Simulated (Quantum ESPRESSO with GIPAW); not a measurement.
# Chemical-shift anisotropy of ²⁹Si in Si₃N₄

Si₃N₄, cubic, space group I4̄3d (No. 220). Shieldings were computed by the GIPAW method with PBEsol in Quantum ESPRESSO, after the atoms had been relaxed in the given cell. The plot shows what the Si site would give in a powder that doesn't spin, from the shielding tensor alone; couplings to other nuclei are left out, and 0.64 ppm of broadening is added. No reference line is used, so all values count from the isotropic shift.

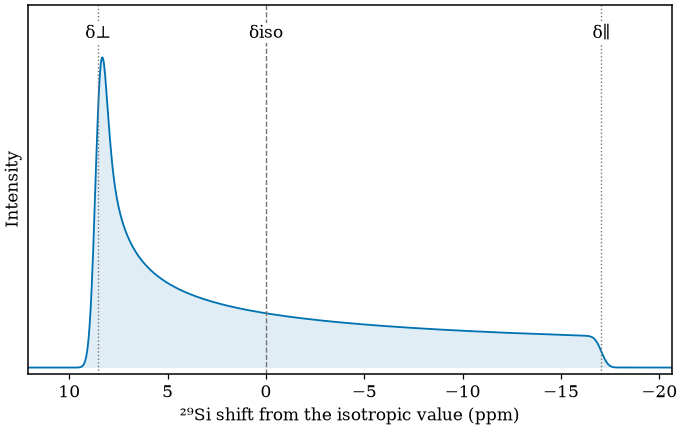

Each Si atom has four N at 1.75 Å. Two of the three principal shifts coincide, so the pattern has one high edge at δ⊥ = 8.5 ppm, where the field lies across the unique axis, and runs out at δ∥ = −17.1 ppm, where it lies along it. Far more crystallites have the axis across the field than along it, which is why the edge at δ⊥ is the high one. The span is 25.6 ppm. Fast spinning at the magic angle would gather all this into one line at zero, the mean of the three. NMR of Si₃N₄ has been measured on another structure (P31c).

Measured cost of this study's runs, whether or not they are used above (PBEsol, Si3N4, 14 atoms, k-mesh 4×4×4, cutoff 55 Ry), all on 4 MPI ranks of Arm Neoverse V1, shared host:

| program | run | wall time |
| --- | --- | --- |
| Quantum ESPRESSO's pw.x | SCF | 37 s |
| Quantum ESPRESSO's gipaw.x | NMR shieldings | 6.4 min |

Each time is that of one step. Some steps read the files of earlier runs, which need not all be listed here.

[This study's Quantum ESPRESSO runs used a patched development version (8.0dev).]
